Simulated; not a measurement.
# Ca₂As: single-point calculation

System: Ca₂As (I4/mmm, 6 atoms in the cell).
Method: DFT, PBE, plane waves, norm-conserving potentials, no spin polarisation.

The structure derives from an entry of the Crystallography Open Database. Figures and captions count atoms from 1; the log counts them from 0 in places.

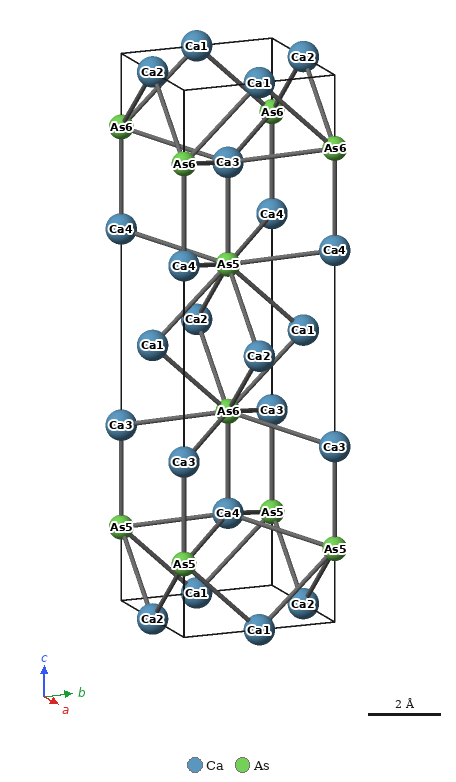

Fig. 1: The structure (ball-and-stick view of the cell 2 times as large as that of the calculation, set on its symmetry axes, seen slightly off an axis; atoms are numbered from 1 in the order of the input). An atom can appear more than once, as a periodic image.

Input
```yaml
crystal:
  lattice:
    - [-2.293710172436, 2.293710172436, 7.925096393342]
    - [2.293710172436, -2.293710172436, 7.925096393342]
    - [2.293710172436, 2.293710172436, -7.925096393342]
  atoms:
    - { symbol: Ca, position: [0.5, -8.918886445189e-19, 0.5] }
    - { symbol: Ca, position: [-8.918886445189e-19, 0.5, 0.5] }
    - { symbol: Ca, position: [0.3206151320727, 0.3206151320727, 3.367080812279e-33] }
    - { symbol: Ca, position: [0.6793848679273, 0.6793848679273, 3.809135253649e-33] }
    - { symbol: As, position: [0.1342752562186, 0.1342752562186, 4.801678300916e-34] }
    - { symbol: As, position: [0.8657247437814, 0.8657247437814, 1.829059308124e-34] }
basis:
  ecutwfc: 420
  ecutrho_ratio: 12
kpoints:
  mp_grid: { grid: [6, 6, 6] }
hamiltonian:
  xc: pbe
  pseudopotentials: { kind: nc, accuracy: standard }
scf:
  occupations: { method: gaussian, width: 0.05 }
output:
  forces: true
  stress: true
  write_density: true
  write_potential: true
  elf: true
  volumetric_format: npy
```

Run as:
```bash
dft run input.yaml --threads 4 --pin off --max-ram 8192MiB --backend cpu --events-out ev --progress --plain --runs-dir out
```

Output
```
Warning: basis.ecutwfc = 420 eV is below the records' recommended 1142.878222 eV, and the density's cutoff is lower with it unless basis.ecutrho_ratio is high enough to keep the records' density cutoff: compare with a run at a higher cutoff
basis.fft_grid_basis auto: the FFT boxes are laid along the combinations [[1, -1, 0], [0, 1, 0], [1, 0, 1]] of the cell's own vectors, 6.488, 8.563 and 4.587 Å long. The dense box has 80×100×54 points. Along the cell's own vectors, as sized, it would have 100×100×100, 2.31 times as many. Of the 16 symmetry operations that the crystal satisfies within crystal.symmetry.tolerance (time reversal apart; of a slab, those that keep its plane) the dense box along the cell's own vectors carries 16, and the one as laid loses 14 of those. basis.fft_grid_basis: typed keeps the cell's own vectors: state it where this run's energies or levels are differenced outside the engine with another run's, or held beside a run that keeps those vectors. Those combinations have planes normal to reciprocal vector 3, as the cell's own vectors have. Each planar average written beside output.write_density, output.write_potential has a row for each plane of the box: 54. The volumetric files lie along those combinations, not along the cell's own vectors: a cube or XSF file states them, and fields.json those of NumPy files.
Engine: dft, aarch64-unknown-linux-gnu
Pseudopotentials: kind: nc
Pseudopotential: Ca, nc, valence charge 10, recommended cutoff 925.187132 eV (normal), Ca.nc.paw (PseudoDojo's, or run here from an input of PseudoDojo's; its table is named by hamiltonian.pseudopotentials.accuracy)
Pseudopotential: As, nc, valence charge 15, recommended cutoff 1142.878222 eV (normal), As.nc.paw (PseudoDojo's, or run here from an input of PseudoDojo's; its table is named by hamiltonian.pseudopotentials.accuracy)
Functional definition: PBE
  parameter kappa = 0.804
  parameter beta = 0.06672455060314922
  exchange = pbe_x(kappa = kappa, mu = beta*pi^2/3)
  correlation = pbe_c(beta = beta)
Crystal: 6 atoms, lattice volume = 166.779 Å³
Basis set: ecut = 420 eV, 3259 PW (Γ), FFT grids on a1−a2, a2, a1+a3, exchange–correlation on 160×200×108 points (8 copies of the dense FFT grid, shifted against one another)
Bands: 42, of which v1, the nominal top of the filled ones, is band 35 counted from 1 (34 counted from 0)
Symmetry: 16 space group operations
Space group: I4/mmm (ITA 139), of the structure as read, at distance tolerance 5.5e-5 Å
k-points: 30 of 216
Non-local potential: Ca, projectors of the file, l = 0: 2, l = 1: 2, l = 2: 2
Non-local potential: As, projectors of the file, l = 0: 2, l = 1: 2, l = 2: 2
Initial density: superposition of atomic densities (chi_scale 0.1, normalization cell, long waves kept (reshape's long-wave potential 0.14 eV rms))
Initial wavefunctions: pseudopotential atomic-orbital guess
Functional: x = pbe(κ = 0.804, μ = 0.2195149727645171), c = pbe(β = 0.06672455060314922)
SCF iter   1: F=—  HF=-9704.950423 eV  |F-HF|=—  |Δ(HF+E_count)|=         —  Δρ=5.30e-1  dr2=1.58e2  ethr=3.10e-3  ⟨swp⟩=16.0  Hψ=8144  notcnv=0
preconditioner: auto → Kerker (q_TF=auto, 2.361 Å⁻¹)  [metal: Δε(μ)=0.026 eV  Ē_g=11.222 eV  σ=0.050 eV  W_gap=0.29  n_scr=32 (ndim 8)  ℏωp=17.7 eV  f_vac=0.000  D(μ)=3.90/eV (n_scr^D=24)]
SCF iter   2: F=—  HF=-9643.121164 eV  |F-HF|=—  |Δ(HF+E_count)|=    6.18e1  Δρ=2.68e-1  dr2=3.63e1  ethr=3.10e-3  ⟨swp⟩=4.5  Hψ=3754  notcnv=0  defer=64
preconditioner: auto → Resta (q_TF=auto, 2.361 Å⁻¹)  ε∞=5.9  [insulator: Δε(μ)=0.176 eV  Ē_g=5.497 eV  σ=0.050 eV  W_gap=0.99  n_scr=32 (ndim 8)  ℏωp=12.2 eV  f_vac=0.000  D(μ)=0.07/eV (n_scr^D=0)  ε∞_Penn≈5.9]
SCF iter   3: F=—  HF=-9623.030609 eV  |F-HF|=—  |Δ(HF+E_count)|=    2.01e1  Δρ=1.89e-2  dr2=7.12e-1  ethr=3.10e-3  ⟨swp⟩=4.2  Hψ=3040  notcnv=0  defer=64
SCF iter   4: F=—  HF=-9622.822451 eV  |F-HF|=—  |Δ(HF+E_count)|=   2.08e-1  Δρ=4.50e-3  dr2=4.31e-2  ethr=1.02e-3  ⟨swp⟩=4.7  Hψ=2100  notcnv=0  defer=64
SCF iter   5: F=—  HF=-9622.815087 eV  |F-HF|=—  |Δ(HF+E_count)|=   7.36e-3  Δρ=1.14e-3  dr2=4.57e-3  ethr=6.16e-5  ⟨swp⟩=2.5  Hψ=2069  notcnv=0  defer=64
SCF iter   6: F=—  HF=-9622.815052 eV  |F-HF|=—  |Δ(HF+E_count)|=   3.46e-5  Δρ=3.14e-4  dr2=2.09e-4  ethr=6.53e-6  ⟨swp⟩=2.7  Hψ=1985  notcnv=0  defer=64
SCF iter   7: F=—  HF=-9622.815082 eV  |F-HF|=—  |Δ(HF+E_count)|=   2.97e-5  Δρ=8.95e-5  dr2=1.89e-5  ethr=2.99e-7  ⟨swp⟩=2.0  Hψ=2038  notcnv=0  defer=64
SCF iter   8: F=—  HF=-9622.815074 eV  |F-HF|=—  |Δ(HF+E_count)|=   8.36e-6  Δρ=3.29e-5  dr2=1.57e-6  ethr=2.71e-8  ⟨swp⟩=2.0  Hψ=2139  notcnv=0  defer=64
SCF iter   9: F=-9622.815074 eV  HF=-9622.815074 eV  |F-HF|=3.06e-9  |Δ(HF+E_count)|=   1.13e-7  Δρ=6.54e-6  dr2=8.54e-8  ethr=1.43e-10  ⟨swp⟩=25.3  Hψ=12953  notcnv=0
SCF 1 converged in 9 iterations: F = -9622.815074 eV  dr2 = 8.54e-8
```

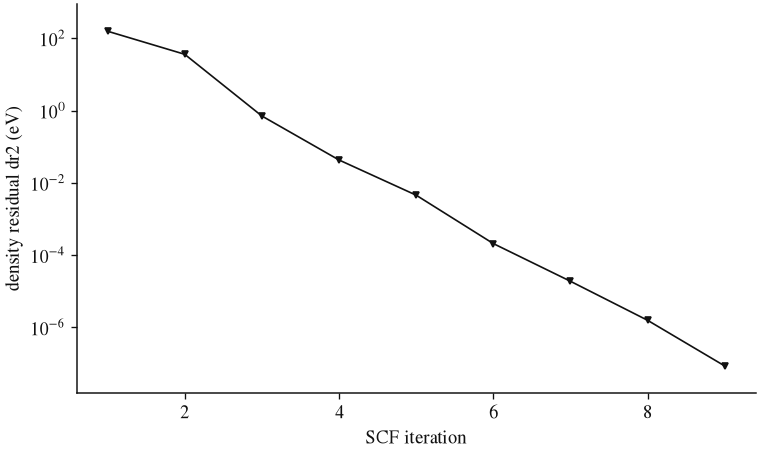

Fig. 2: Convergence of the self-consistent field: density residual dr2 against the SCF iteration. The residual falls at every step.

```
SCF converged after 9 iterations
Free energy (F): -9622.815074 eV
Harris-Foulkes:  -9622.815074 eV  (|F-HF|=3.06e-9)
Internal energy: -9622.813309 eV  (E = F + TS)
E sigma→0 (E₀):  -9622.814191 eV
Entropy (-TS):   -0.001765 eV (-0.294 meV/atom)
Fermi energy:    8.359104 eV
--- Per-component energies (eV) ---
  E_band       = -1016.157382
  E_kinetic    = 4682.436786
  E_local      = -7695.510322  (includes V_loc(G=0)·N_el)
  E_nonlocal   = -1509.737991
  E_hartree    = 2525.837383
  E_xc         = -1997.681318
  E_vxc        = -1545.017966  (∫ρ·V_xc dr)
  E_ewald      = -5628.157846
  E_smearing   = -0.001765  (= −TS)
  E_closure    = 0.000000  (closes the sum)
  Σ components = -9622.815074   (vs F -9622.815074, Δ=0.00e0)
--- Forces (eV/Å), atoms counted from 1 ---
  atom   1  Ca     0.00000000     0.00000000     0.00000000
  atom   2  Ca     0.00000000    -0.00000000    -0.00000000
  atom   3  Ca    -0.00000000     0.00000000    -0.08810540
  atom   4  Ca     0.00000000    -0.00000000     0.08810540
  atom   5  As     0.00000000    -0.00000000    -0.09533191
  atom   6  As    -0.00000000     0.00000000     0.09533191
  max |Σ_I F_I| component: 4.16e-17 eV/Å
--- Stress (GPa, compression-positive) ---
       -3.627724      -0.000000       0.000000
       -0.000000      -3.627724      -0.000000
        0.000000      -0.000000      -3.789269
  P = ⅓ Tr σ = -3.6816 GPa (-36.816 kbar)
--- Band table (eV; the first three rows and the last of 30) ---
  k-point 0: bands = ["-33.3162", "-33.2782", "-32.8799", "-32.7305", "-24.8363", "-24.1873", "-24.1540", "-24.1150", "-23.6706", "-23.5275", "-23.5275", "-23.4269", "-23.3778", "-23.3778", "-14.8266", "-14.8266", "-14.7957", "-14.7957", "-14.7911", "-14.7801", "-14.5363", "-14.5363", "-14.3758", "-14.2801", "-14.1649", "-14.1649", "-3.2721", "-2.9260", "4.4821", "6.5029", "6.5029", "6.5369", "6.6694", "6.9072", "6.9072", "9.1599", "9.1695", "9.6933", "9.8501", "9.9351", "9.9716", "10.2350"]
  k-point 1: bands = ["-33.3251", "-33.2844", "-32.8567", "-32.7693", "-24.7636", "-24.3338", "-24.0305", "-24.0103", "-23.9857", "-23.8717", "-23.8568", "-23.8208", "-23.6923", "-23.5321", "-14.8327", "-14.8301", "-14.8208", "-14.7954", "-14.7783", "-14.7691", "-14.5541", "-14.4396", "-14.3639", "-14.2916", "-14.2752", "-14.1545", "-3.1601", "-2.9016", "4.7805", "5.6445", "6.0061", "6.1936", "6.3483", "6.5817", "7.6005", "9.5021", "9.6765", "9.8296", "9.9253", "10.2049", "10.6302", "10.7235"]
  k-point 2: bands = ["-33.2954", "-33.2838", "-32.8019", "-32.7887", "-24.3019", "-24.0714", "-23.9881", "-23.8358", "-23.7907", "-23.6060", "-23.5886", "-23.2244", "-23.0758", "-22.8254", "-14.8444", "-14.8402", "-14.8189", "-14.7958", "-14.7858", "-14.7644", "-14.5984", "-14.4740", "-14.3377", "-14.3139", "-14.2420", "-14.1293", "-2.9609", "-2.8859", "5.1176", "5.4851", "5.6100", "5.7342", "5.7859", "6.3923", "8.0920", "8.9621", "9.3956", "9.6773", "10.3582", "10.5091", "10.9922", "11.6412"]
  k-point 29: bands = ["-33.3273", "-33.3182", "-32.8621", "-32.7897", "-24.7198", "-24.6092", "-24.6092", "-24.4653", "-24.2322", "-24.2257", "-24.0860", "-24.0860", "-24.0157", "-23.8679", "-14.8309", "-14.8309", "-14.8060", "-14.7920", "-14.7920", "-14.7620", "-14.5381", "-14.5381", "-14.3802", "-14.2814", "-14.1648", "-14.1648", "-3.1402", "-3.0664", "4.7883", "5.7040", "6.5329", "6.5329", "6.8345", "6.8345", "7.0257", "8.8451", "9.1355", "9.7508", "9.8739", "10.6184", "10.6285", "10.6285"]
```

File rho_z.tsv
```
# z_ang	rho[e/angstrom^3]
# format = dft-planar-average/11
# lattice	-2.293710172	2.293710172	7.925096393
# lattice	2.293710172	-2.293710172	7.925096393
# lattice	2.293710172	2.293710172	-7.925096393
# sites	6
# site	20	0.000000000	2.293710172	0.000000000
# site	20	2.293710172	0.000000000	0.000000000
# site	20	0.000000000	0.000000000	5.081811654
# site	20	0.000000000	0.000000000	10.768381133
# site	33	0.000000000	0.000000000	2.128288698
# site	33	0.000000000	0.000000000	13.721904089
0.000000	8.250238e-1
0.158579	8.246168e-1
0.317158	8.225754e-1
0.475736	8.158247e-1
0.634315	7.983240e-1
0.792894	7.623559e-1
0.951473	7.023567e-1
1.110052	6.191613e-1
1.268631	5.214457e-1
1.427209	4.228716e-1
1.585788	3.365645e-1
1.744367	2.703998e-1
1.902946	2.256869e-1
2.061525	1.992167e-1
2.220104	1.865492e-1
2.378682	1.842913e-1
2.537261	1.905333e-1
2.695840	2.040656e-1
2.854419	2.234515e-1
3.012998	2.465821e-1
3.171577	2.707610e-1
3.330155	2.931255e-1
3.488734	3.112434e-1
3.647313	3.237242e-1
3.805892	3.305974e-1
3.964471	3.332078e-1
4.123050	3.335768e-1
4.281628	3.334684e-1
4.440207	3.335768e-1
4.598786	3.332078e-1
4.757365	3.305974e-1
4.915944	3.237242e-1
5.074522	3.112434e-1
5.233101	2.931255e-1
5.391680	2.707610e-1
5.550259	2.465821e-1
5.708838	2.234515e-1
5.867417	2.040656e-1
6.025995	1.905333e-1
6.184574	1.842913e-1
6.343153	1.865492e-1
6.501732	1.992167e-1
6.660311	2.256869e-1
6.818890	2.703998e-1
6.977468	3.365645e-1
7.136047	4.228716e-1
7.294626	5.214457e-1
7.453205	6.191613e-1
7.611784	7.023567e-1
7.770363	7.623559e-1
7.928941	7.983240e-1
8.087520	8.158247e-1
8.246099	8.225754e-1
8.404678	8.246168e-1
```

File v_z.tsv
```
# z_ang	v_es[eV]	v_tot[eV]
# format = dft-planar-average/11
# xc	pbe
# density_cutoff_ev	5040
# datasets	Ca=:simpson_from_first_knot	As=:simpson_from_first_knot
# lattice	-2.293710172	2.293710172	7.925096393
# lattice	2.293710172	-2.293710172	7.925096393
# lattice	2.293710172	2.293710172	-7.925096393
# sites	6
# site	20	0.000000000	2.293710172	0.000000000
# site	20	2.293710172	0.000000000	0.000000000
# site	20	0.000000000	0.000000000	5.081811654
# site	20	0.000000000	0.000000000	10.768381133
# site	33	0.000000000	0.000000000	2.128288698
# site	33	0.000000000	0.000000000	13.721904089
0.000000	-3.969135e0	-1.572898e1
0.158579	-3.829645e0	-1.554461e1
0.317158	-3.418154e0	-1.500335e1
0.475736	-2.755225e0	-1.413227e1
0.634315	-1.877016e0	-1.298174e1
0.792894	-8.402038e-1	-1.164098e1
0.951473	2.780948e-1	-1.021152e1
1.110052	1.390759e0	-8.781258e0
1.268631	2.423965e0	-7.420610e0
1.427209	3.334682e0	-6.173328e0
1.585788	4.107426e0	-5.064557e0
1.744367	4.738885e0	-4.123220e0
1.902946	5.236607e0	-3.365736e0
2.061525	5.612580e0	-2.791721e0
2.220104	5.860390e0	-2.414334e0
2.378682	5.977934e0	-2.225382e0
2.537261	5.971739e0	-2.189087e0
2.695840	5.840612e0	-2.289211e0
2.854419	5.580443e0	-2.529289e0
3.012998	5.196200e0	-2.897982e0
3.171577	4.708218e0	-3.369880e0
3.330155	4.152077e0	-3.929177e0
3.488734	3.575459e0	-4.557217e0
3.647313	3.028502e0	-5.196291e0
3.805892	2.554677e0	-5.756755e0
3.964471	2.188799e0	-6.174726e0
4.123050	1.957453e0	-6.432302e0
4.281628	1.878212e0	-6.520758e0
4.440207	1.957453e0	-6.432302e0
4.598786	2.188799e0	-6.174726e0
4.757365	2.554677e0	-5.756755e0
4.915944	3.028502e0	-5.196291e0
5.074522	3.575459e0	-4.557217e0
5.233101	4.152077e0	-3.929177e0
5.391680	4.708218e0	-3.369880e0
5.550259	5.196200e0	-2.897982e0
5.708838	5.580443e0	-2.529289e0
5.867417	5.840612e0	-2.289211e0
6.025995	5.971739e0	-2.189087e0
6.184574	5.977934e0	-2.225382e0
6.343153	5.860390e0	-2.414334e0
6.501732	5.612580e0	-2.791721e0
6.660311	5.236607e0	-3.365736e0
6.818890	4.738885e0	-4.123220e0
6.977468	4.107426e0	-5.064557e0
7.136047	3.334682e0	-6.173328e0
7.294626	2.423965e0	-7.420610e0
7.453205	1.390759e0	-8.781258e0
7.611784	2.780948e-1	-1.021152e1
7.770363	-8.402038e-1	-1.164098e1
7.928941	-1.877016e0	-1.298174e1
8.087520	-2.755225e0	-1.413227e1
8.246099	-3.418154e0	-1.500335e1
8.404678	-3.829645e0	-1.554461e1
```

Summary

| quantity | value |
| --- | --- |
| outcome | converged |
| space group (tolerance 0.01 Å) | I4/mmm (139) |
| electrons treated | 70 |
| free energy | −9622.8151 eV |
| Fermi energy | 8.359 eV |
| pressure | −3.68 GPa |
| largest force (length of the vector) | 0.095 eV/Å |
| hardware | 4 threads of Arm Neoverse V1, 24 GiB of memory available, shared host |
| wall time | 6.2 s (CPU time 24 s) |
| peak memory | 0.76 GiB |

Notes

Settings chosen away from the usual ones: hamiltonian.pseudopotentials = {"kind": "nc", "accuracy": "standard"}, basis.ecutrho_ratio = 12, kpoints.mp_grid.grid = [6, 6, 6]. These settings are looser than, or depart from, a standard set-up, so the numbers are not reference values for this system. The program warns: the cutoff is below the recommended one.
